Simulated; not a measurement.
**Ga2SeS (model structure) sheet: optical absorption**

Aim: how much light one layer of Ga2SeS (model structure) absorbs, and at which energies. The structure is a model built here, which may or may not match a known phase.

Program: an electronic-structure code. Level of theory: DFT, PBE, plane-wave PAW, default files, scalar-relativistic, independent-particle optical response without local fields. Results are calculated unless marked as measured.

## Step 1: Starting point

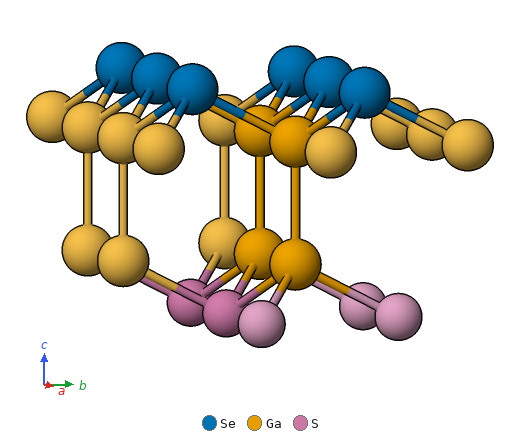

Start, viewed from the side, with the c axis up; selenium blue, gallium orange, sulfur pink. 2×1×1 cells are drawn. Some periodic images of atoms are drawn too.

The cell holds 4 atoms: 1 Se, 2 Ga and 1 S. Its edges and angles: a = 3.711 Å, b = 3.711 Å, c = 33.206 Å, α = 90.0°, β = 90.0°, γ = 60.0°. The S of the upper face replaced by Se in a single layer of GaS. Vacuum lies along c. The height across the vacuum is the one that the program set for its solve, not the one typed.

## Step 2: Relaxation

The structure was built or cut out here, so it is relaxed before any spectrum is computed.

This step: DFT, PBE, plane-wave PAW, default files, scalar-relativistic, relaxation.

Contents of input.yaml:

```yaml
crystal:
  lattice:
    - [3.71080564, 0.0, 0.0]
    - [1.85540283, 3.21365195, 0.0]
    - [0.0, 0.0, 20.56739631]
  atoms:
    - { symbol: Se, position: [0.0, 0.0, 0.61433657] }
    - { symbol: Ga, position: [0.66666667, 0.66666667, 0.56098839] }
    - { symbol: Ga, position: [0.66666667, 0.66666667, 0.43901161] }
    - { symbol: S, position: [0.33333333, 0.33333333, 0.38566343] }
  periodic: [true, true, false]
kpoints:
  mp_grid: { grid: [8, 8, 1] }
scf:
  occupations: { method: fermi_dirac, width: 0.05 }
hamiltonian:
  xc: pbe
  pseudopotentials: { kind: paw }
output:
  forces: true
  stress: true
relax:
  f_tol: 0.02
  max_steps: 50
  cell: {}
```

On the command line:

```bash
> dft run input.yaml --threads 4 --pin off --max-ram 8192MiB --backend cpu --events-out ev --progress --plain --runs-dir out
```

Numbers of over 12 decimals in the logs are rounded to 6 here.

Log:

```text
Warning: crystal.periodic: the lattice vector that does not repeat stood 0.000° off the slab's normal, 20.567 Å along it as the deck builds it. The run solves the slab on a vector along the normal, 33.206 Å long, with every atom where it was (on the deck's vector they left 15.86 Å outside them, and the widest stretch free of ions among them is 2.51 Å). A fractional position that the run reports is one of the run's ce [...]
crystal.periodic: the lattice vector that does not repeat stood 0.000° off the slab's normal, 20.567 Å along it as the deck builds it. The run solves the slab on a vector along the normal, 33.206 Å long, with every atom where it was (on the deck's vector they left 15.86 Å outside them, and the widest stretch free of ions among them is 2.51 Å). A fractional position that the run reports is one of the run's cell, which [...]
Engine: dft, x86_64-unknown-linux-gnu
Pseudopotentials: kind: paw
Pseudopotential: Se, paw, valence charge 16, recommended cutoff 420 eV (normal), Se.paw
Pseudopotential: Ga, paw, valence charge 13, recommended cutoff 420 eV (normal), Ga.paw
Pseudopotential: S, paw, valence charge 6, recommended cutoff 420 eV (normal), S.paw
Functional definition: PBE
  parameter kappa = 0.804
  parameter beta = 0.066725
  exchange = pbe_x(kappa = kappa, mu = beta*pi^2/3)
  correlation = pbe_c(beta = beta)
Crystal: 4 atoms, lattice volume = 395.994 Å³
Basis set: ecut = 420 eV, 7803 PW (Γ), exchange–correlation on 50×50×450 points (8 copies of the dense FFT grid, shifted against one another)
Bands: 29, of which v1, the nominal top of the filled ones, is band 24 counted from 1 (23 counted from 0)
Symmetry: 6 space group operations
Space group: P3m1 (ITA 156), of the structure as read, at distance tolerance 7.3e-5 Å
k-points: 10 of 64 (time reversal used)
Non-local potential: Se, projectors of the file, l = 0: 2, l = 1: 2, l = 2: 3, l = 3: 1
Non-local potential: Ga, projectors of the file, l = 0: 2, l = 1: 2, l = 2: 3, l = 3: 1
Non-local potential: S, projectors of the file, l = 0: 2, l = 1: 2, l = 2: 2
PAW form: soft (Blöchl's): semilocal exchange-correlation on the pseudo side does not see the compensation charge
PAW one-centre angular grid: Se, 590 points (default); XC on 64 Gauss nodes
PAW one-centre angular grid: Ga, 590 points (default); XC on 64 Gauss nodes
PAW one-centre angular grid: S, 110 points (default); XC on 64 Gauss nodes
Initial density: superposition of atomic densities (neutral atoms: chi_scale 0, normalization atom), corrected by the library's trained network
Initial wavefunctions: pseudopotential atomic-orbital guess
Functional: x = pbe(κ = 0.804, μ = 0.219515), c = pbe(β = 0.066725)
SCF iter   1: F=—  HF=-13939.543405 eV  |F-HF|=—  |Δ(HF+E_count)|=         —  Δρ=9.46e-4  dr2=2.15e-2  ethr=1.77e-3  ⟨swp⟩=10.8  Hψ=1733  notcnv=0
preconditioner: auto → Resta (q_TF=auto, 1.919 Å⁻¹)  ε∞=1.6  [insulator: Δε(μ)=1.937 eV  Ē_g=14.296 eV  σ=0.050 eV  W_gap=1.00  n_scr=20 (ndim 8)  ℏωp=11.5 eV  f_vac=0.749  D(μ)=0.00/eV (n_scr^D=0)  ε∞_Penn≈1.6  vacuum switching on, ρ_ref=1.5e-2 e/Å³]
SCF iter   2: F=—  HF=-13939.547983 eV  |F-HF|=—  |Δ(HF+E_count)|=   4.58e-3  Δρ=1.10e-3  dr2=5.61e-2  ethr=4.48e-5  ⟨swp⟩=3.4  Hψ=659  notcnv=0  defer=7
SCF iter   3: F=—  HF=-13939.541893 eV  |F-HF|=—  |Δ(HF+E_count)|=   6.09e-3  Δρ=3.00e-4  dr2=1.16e-3  ethr=4.48e-5  ⟨swp⟩=2.7  Hψ=373  notcnv=0  defer=7
SCF iter   4: F=—  HF=-13939.542108 eV  |F-HF|=—  |Δ(HF+E_count)|=   2.15e-4  Δρ=1.63e-4  dr2=2.41e-4  ethr=2.41e-6  ⟨swp⟩=3.4  Hψ=601  notcnv=0  defer=6
SCF iter   5: F=—  HF=-13939.542160 eV  |F-HF|=—  |Δ(HF+E_count)|=   5.19e-5  Δρ=5.61e-5  dr2=1.14e-5  ethr=5.02e-7  ⟨swp⟩=2.7  Hψ=521  notcnv=0  defer=6
SCF iter   6: F=—  HF=-13939.542185 eV  |F-HF|=—  |Δ(HF+E_count)|=   2.47e-5  Δρ=1.25e-5  dr2=1.01e-6  ethr=2.38e-8  ⟨swp⟩=3.1  Hψ=564  notcnv=0  defer=6
SCF iter   7: F=-13939.542186 eV  HF=-13939.542185 eV  |F-HF|=3.24e-7  |Δ(HF+E_count)|=   6.69e-7  Δρ=5.02e-6  dr2=8.23e-8  ethr=2.08e-10  ⟨swp⟩=4.8  Hψ=1655  notcnv=0
SCF 1 converged in 7 iterations: F = -13939.542186 eV  dr2 = 8.23e-8
  greatest PAW one-centre occupation: 1.000 electrons in one spin orbital (limit 2), on the Se atom at site 0 (counted from 0), in its partial waves of l = 2
relax step   1: F+E_penalty+E_count = -13939.54218562 eV  Δ(F+E_penalty+E_count) = +0.000e0 eV  max|allowed force component| = 1.254e0 eV/Å  Δτ_max = 0.0000 Å  P = +1.469 N/m  Ω = 395.994 Å³  fix = [c, alpha, beta]  reactions: c +0.000 N/m  (7 SCF iters, dr2 threshold 1.00e-7 eV, accepted)
Crystal: 4 atoms, lattice volume = 398.221 Å³
Basis set: ecut = 420 eV, 7851 PW (Γ), exchange–correlation on 50×50×450 points (8 copies of the dense FFT grid, shifted against one another)
Initial density: handed on by an earlier stage of this run
Initial wavefunctions: those handed on with the density
iter 1 solved again at ethr=2.46e-4 eV; its pass at ethr=3.10e-3 eV (dr2=1.18e-1 eV) is discarded
SCF iter   1: F=—  HF=-13939.636469 eV  |F-HF|=—  |Δ(HF+E_count)|=         —  Δρ=2.28e-3  dr2=1.18e-1  ethr=2.46e-4  ⟨swp⟩=2.2  Hψ=1746  notcnv=0
preconditioner: auto → Resta (q_TF=auto, 1.918 Å⁻¹)  ε∞=1.7  [insulator: Δε(μ)=1.986 eV  Ē_g=14.216 eV  σ=0.050 eV  W_gap=1.00  n_scr=20 (ndim 8)  ℏωp=11.5 eV  f_vac=0.748  D(μ)=0.00/eV (n_scr^D=0)  ε∞_Penn≈1.7  vacuum switching on, ρ_ref=1.5e-2 e/Å³]
SCF iter   2: F=—  HF=-13939.658191 eV  |F-HF|=—  |Δ(HF+E_count)|=   2.17e-2  Δρ=3.10e-3  dr2=3.42e-1  ethr=2.45e-4  ⟨swp⟩=6.0  Hψ=713  notcnv=0  defer=5  recentre
SCF iter   3: F=—  HF=-13939.622975 eV  |F-HF|=—  |Δ(HF+E_count)|=   3.52e-2  Δρ=1.46e-3  dr2=1.42e-2  ethr=2.45e-4  ⟨swp⟩=4.8  Hψ=496  notcnv=0  defer=7
SCF iter   4: F=—  HF=-13939.620335 eV  |F-HF|=—  |Δ(HF+E_count)|=   2.64e-3  Δρ=2.01e-4  dr2=1.47e-4  ethr=2.96e-5  ⟨swp⟩=3.3  Hψ=509  notcnv=0  defer=7
SCF iter   5: F=—  HF=-13939.620349 eV  |F-HF|=—  |Δ(HF+E_count)|=   1.48e-5  Δρ=7.18e-5  dr2=3.64e-5  ethr=3.06e-7  ⟨swp⟩=3.1  Hψ=646  notcnv=0  defer=7
SCF iter   6: F=—  HF=-13939.620346 eV  |F-HF|=—  |Δ(HF+E_count)|=   3.34e-6  Δρ=3.33e-5  dr2=3.80e-6  ethr=7.57e-8  ⟨swp⟩=2.8  Hψ=447  notcnv=0  defer=7
SCF iter   7: F=-13939.620347 eV  HF=-13939.620347 eV  |F-HF|=2.91e-8  |Δ(HF+E_count)|=   1.46e-6  Δρ=7.58e-6  dr2=3.55e-7  ethr=8.33e-10  ⟨swp⟩=5.1  Hψ=1600  notcnv=0
SCF 2 converged in 7 iterations: F = -13939.620347 eV  dr2 = 3.55e-7
relax step   2: F+E_penalty+E_count = -13939.62034741 eV  Δ(F+E_penalty+E_count) = -7.816e-2 eV  max|allowed force component| = 8.528e-2 eV/Å  Δτ_max = 0.0689 Å  P = +0.264 N/m  Ω = 398.221 Å³  energy of the carried Pulay correction = -9.746e-5 eV  fix = [c, alpha, beta]  reactions: c +0.000 N/m  (7 SCF iters, dr2 threshold 4.00e-7 eV, accepted)
Crystal: 4 atoms, lattice volume = 400.370 Å³
Basis set: ecut = 420 eV, 7887 PW (Γ), exchange–correlation on 50×50×450 points (8 copies of the dense FFT grid, shifted against one another)
iter 1 solved again at ethr=2.14e-6 eV; its pass at ethr=3.10e-3 eV (dr2=1.03e-3 eV) is discarded
SCF iter   1: F=—  HF=-13939.621691 eV  |F-HF|=—  |Δ(HF+E_count)|=         —  Δρ=3.06e-4  dr2=1.07e-3  ethr=2.14e-6  ⟨swp⟩=3.0  Hψ=1859  notcnv=0
preconditioner: auto → Resta (q_TF=auto, 1.916 Å⁻¹)  ε∞=1.6  [insulator: Δε(μ)=1.893 eV  Ē_g=14.232 eV  σ=0.050 eV  W_gap=1.00  n_scr=20 (ndim 8)  ℏωp=11.4 eV  f_vac=0.749  D(μ)=0.00/eV (n_scr^D=0)  ε∞_Penn≈1.6  vacuum switching on, ρ_ref=1.5e-2 e/Å³]
SCF iter   2: F=—  HF=-13939.621741 eV  |F-HF|=—  |Δ(HF+E_count)|=   5.04e-5  Δρ=2.57e-4  dr2=2.13e-3  ethr=2.14e-6  ⟨swp⟩=2.7  Hψ=366  notcnv=0
SCF iter   3: F=—  HF=-13939.621519 eV  |F-HF|=—  |Δ(HF+E_count)|=   2.22e-4  Δρ=1.30e-4  dr2=1.12e-4  ethr=2.14e-6  ⟨swp⟩=2.2  Hψ=333  notcnv=0
SCF iter   4: F=—  HF=-13939.621510 eV  |F-HF|=—  |Δ(HF+E_count)|=   9.23e-6  Δρ=5.05e-5  dr2=1.21e-5  ethr=2.33e-7  ⟨swp⟩=2.4  Hψ=484  notcnv=0
SCF iter   5: F=—  HF=-13939.621510 eV  |F-HF|=—  |Δ(HF+E_count)|=   1.90e-8  Δρ=1.86e-5  dr2=1.05e-6  ethr=2.53e-8  ⟨swp⟩=3.0  Hψ=540  notcnv=0
SCF iter   6: F=-13939.621510 eV  HF=-13939.621510 eV  |F-HF|=1.02e-7  |Δ(HF+E_count)|=   2.39e-7  Δρ=5.38e-6  dr2=9.84e-8  ethr=8.33e-10  ⟨swp⟩=6.5  Hψ=1434  notcnv=0
SCF 3 converged in 6 iterations: F = -13939.621510 eV  dr2 = 9.84e-8
relax step   3: F+E_penalty+E_count = -13939.62151038 eV  Δ(F+E_penalty+E_count) = -1.163e-3 eV  max|allowed force component| = 2.873e-2 eV/Å  Δτ_max = 0.0145 Å  P = +0.136 N/m  Ω = 400.370 Å³  energy of the carried Pulay correction = -1.910e-4 eV  fix = [c, alpha, beta]  reactions: c +0.000 N/m  (6 SCF iters, dr2 threshold 4.00e-7 eV, accepted)
[...]
relax step   4: F+E_penalty+E_count = -13939.62160859 eV  Δ(F+E_penalty+E_count) = -9.821e-5 eV  max|allowed force component| = 6.073e-3 eV/Å  Δτ_max = 0.0020 Å  P = +0.025 N/m  Ω = 400.945 Å³  energy of the carried Pulay correction = -2.159e-4 eV  fix = [c, alpha, beta]  reactions: c +0.000 N/m  (5 SCF iters, dr2 threshold 5.16e-8 eV, accepted)
Initial wavefunctions: pseudopotential atomic-orbital guess (no wavefunctions were taken with the density)
iter 1 solved again at ethr=7.99e-7 eV; its pass at ethr=3.10e-3 eV (dr2=3.83e-4 eV) is discarded
SCF iter   1: F=—  HF=-13939.615168 eV  |F-HF|=—  |Δ(HF+E_count)|=         —  Δρ=1.47e-4  dr2=2.02e-6  ethr=7.99e-7  ⟨swp⟩=4.1  Hψ=2711  notcnv=0
preconditioner: auto → Resta (q_TF=auto, 1.915 Å⁻¹)  ε∞=1.6  [insulator: Δε(μ)=1.885 eV  Ē_g=14.219 eV  σ=0.050 eV  W_gap=1.00  n_scr=20 (ndim 8)  ℏωp=11.4 eV  f_vac=0.749  D(μ)=0.00/eV (n_scr^D=0)  ε∞_Penn≈1.6  vacuum switching on, ρ_ref=1.5e-2 e/Å³]
SCF iter   2: F=—  HF=-13939.619378 eV  |F-HF|=—  |Δ(HF+E_count)|=   4.21e-3  Δρ=7.40e-5  dr2=7.48e-7  ethr=4.22e-9  ⟨swp⟩=3.6  Hψ=771  notcnv=0
SCF iter   3: F=—  HF=-13939.621242 eV  |F-HF|=—  |Δ(HF+E_count)|=   1.86e-3  Δρ=2.77e-5  dr2=6.81e-7  ethr=1.56e-9  ⟨swp⟩=3.0  Hψ=535  notcnv=0
SCF iter   4: F=—  HF=-13939.621764 eV  |F-HF|=—  |Δ(HF+E_count)|=   5.22e-4  Δρ=6.33e-6  dr2=6.07e-7  ethr=1.42e-9  ⟨swp⟩=3.0  Hψ=388  notcnv=0
SCF iter   5: F=—  HF=-13939.621806 eV  |F-HF|=—  |Δ(HF+E_count)|=   4.17e-5  Δρ=1.96e-6  dr2=7.97e-9  ethr=1.26e-9  ⟨swp⟩=2.2  Hψ=366  notcnv=0
SCF iter   6: F=—  HF=-13939.621816 eV  |F-HF|=—  |Δ(HF+E_count)|=   1.02e-5  Δρ=4.87e-7  dr2=1.48e-9  ethr=1.66e-11  ⟨swp⟩=4.3  Hψ=741  notcnv=0
SCF iter   7: F=—  HF=-13939.621817 eV  |F-HF|=—  |Δ(HF+E_count)|=   9.51e-7  Δρ=1.97e-7  dr2=1.46e-10  ethr=3.08e-12  ⟨swp⟩=2.4  Hψ=362  notcnv=0
SCF iter   8: F=-13939.621817 eV  HF=-13939.621817 eV  |F-HF|=7.31e-9  |Δ(HF+E_count)|=   2.25e-7  Δρ=4.75e-8  dr2=1.13e-11  ethr=1.00e-12  ⟨swp⟩=7.2  Hψ=2002  notcnv=0
SCF 5 converged in 8 iterations: F = -13939.621817 eV  dr2 = 1.13e-11
relax step   5: F+E_penalty+E_count = -13939.62181688 eV  Δ(F+E_penalty+E_count) = -2.083e-4 eV  max|allowed force component| = 6.038e-3 eV/Å  Δτ_max = 0.0000 Å  P = +0.024 N/m  Ω = 400.945 Å³  fix = [c, alpha, beta]  reactions: c +0.000 N/m  stress off target by 2.44e-2 N/m on what of the cell is left free  SCF on the basis re-selected at this cell (its energy is not comparable with the rows above)  (8 SCF iters)
basis re-selected at this cell: Δ(F+E_penalty+E_count) = -2.083e-4 eV, ΔP = -0.000 N/m vs the last step (what re-selecting the basis moved, of the pressure what is left beyond the Pulay correction that the steps carried, after the strain that the cell walked since its last selection, with what the two solves' SCF thresholds leave and, on support functions, any second-order correction that the steps lacked; it is no m [...]
SCF converged after 8 iterations
Free energy (F): -13939.621817 eV
Harris-Foulkes:  -13939.621817 eV  (|F-HF|=7.31e-9)
Internal energy: -13939.621817 eV  (E = F + TS)
E sigma→0 (E₀):  -13939.621817 eV
Fermi energy:    -4.980230 eV
--- Per-component energies (eV) ---
  E_band       = -1128.421121
  E_kinetic    = 454.354720
  E_local      = -113804.443184  (includes V_loc(G=0)·N_el)
  E_nonlocal   = 282.619279
  E_hartree    = 56424.006960
  E_xc         = -338.168881
  E_vxc        = -299.707206  (∫ρ·V_xc dr)
  E_paw        = -6489.715297  (= ΣΔE_a)
  E_vpaw       = -609.258223  (= ΣTr[D̂ρ^β])
  E_aug_tail   = -0.000789  (compensation charges beyond the density's cutoff)
  E_ewald      = 49531.725375
  E_smearing   = -0.000000  (= −TS)
  E_closure    = -0.000000  (closes the sum)
  Σ components = -13939.621817   (vs F -13939.621817, Δ=0.00e0)
--- Forces (eV/Å), atoms counted from 1 ---
  atom   1  Se    -0.00000000     0.00000000     0.00603765
  atom   2  Ga     0.00000000     0.00000000    -0.00488355
  atom   3  Ga    -0.00000000     0.00000000    -0.00245462
  atom   4  S      0.00000000    -0.00000000     0.00129987
  max |Σ_I F_I| component: 6.60e-7 eV/Å
--- 2D stress c σ (N/m, compression-positive) ---
        0.024371       0.000000       0.000000
        0.000000       0.024371       0.000000
        0.000000       0.000000       0.000000
  P = ½ c Tr σ = 0.0244 N/m
--- Relaxed structure (4 steps of the walk, 4 accepted, 1 SCFs on fresh bases) ---
  F+E_penalty+E_count = -13939.62181688 eV   max|allowed force component| = 6.038e-3 eV/Å   (the final SCF, on the basis selected at the relaxed cell)
  cell:  # Å, volume = 400.9447 Å³
    - [3.733927, -5.809477077813383e-9, 0]
    - [1.866964, 3.233676, 0]
    - [0, 0, 33.206422]
  atoms:
    - { symbol: Se, position: [6.013708043159761e-17, 3.238150491936625e-17, 0.381786] }
    - { symbol: Ga, position: [0.666667, 0.666667, 0.345480] }
    - { symbol: Ga, position: [0.666667, 0.666667, 0.271305] }
    - { symbol: S, position: [0.333333, 0.333333, 0.240189] }
```

The job ended after 11 s (4 threads of Intel Xeon Platinum 8559C (Emerald Rapids), shared host; peak memory 0.75 GiB; 42 s of CPU time).

With the open boundary the program solves in a cell lengthened to 33.2 Å along the normal; volumes below are of that cell.

The steps of the relaxation:

```csv
step,energy less that of the first step (eV),largest force component (eV/Å),volume (Å³)
1,0.0000,1.2540,395.99
2,-0.0782,0.0853,398.22
3,-0.0793,0.0287,400.37
4,-0.0794,0.0061,400.94
5*,-0.0796,0.0060,400.94
```

Relaxation steps marked * repeat the geometry before them on a plane-wave basis chosen anew for their cell, so energy and pressure can jump there.

Forces are held to the 6 operations that the run works with; a distortion that breaks them can't arise in this run.

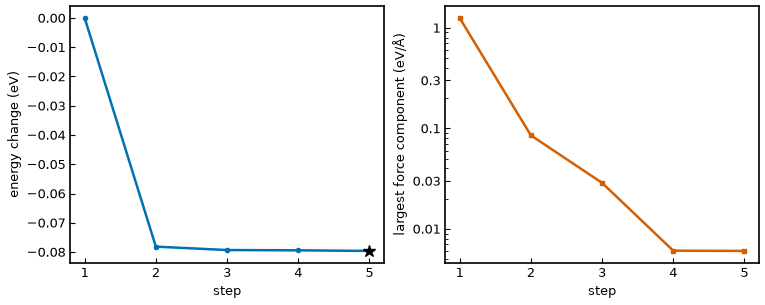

Energy and largest force along the relaxation. Stars mark steps on a basis chosen anew.

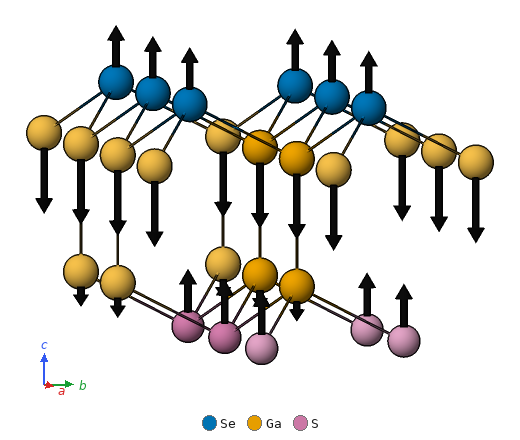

Displacements in the relaxation, exaggerated, measured against the changing cell; the longest in the cell stands for 0.07 Å. 2×1×1 cells are drawn. Some periodic images of atoms are drawn too.

```csv
cell as run,before,after,change
a (Å),3.711,3.734,+0.6 %
b (Å),3.711,3.734,+0.6 %
```

The atoms that moved most (Å, along periodic axes as changes of fractional coordinates times the final cell, across vacuum about the mean position):

```csv
atom,dx,dy,dz,length
Ga2,0.000,0.000,-0.066,0.066
S4,0.000,0.000,0.044,0.044
Se1,0.000,0.000,0.042,0.042
Ga3,0.000,0.000,-0.020,0.020
```

The relaxation ends with a largest force component of 0.0060 eV/Å.

[end of part 1 of 2]

[Logs are printed without paths, hosts, clocks, repeated set-up lines and the standing remarks that a program may print on its own settings, such as how far it seeks lower states.]

[Hosts, paths, dates, database ids (printed as entryN), source tags and the programs' standing remarks are cut or masked in the printed files.]
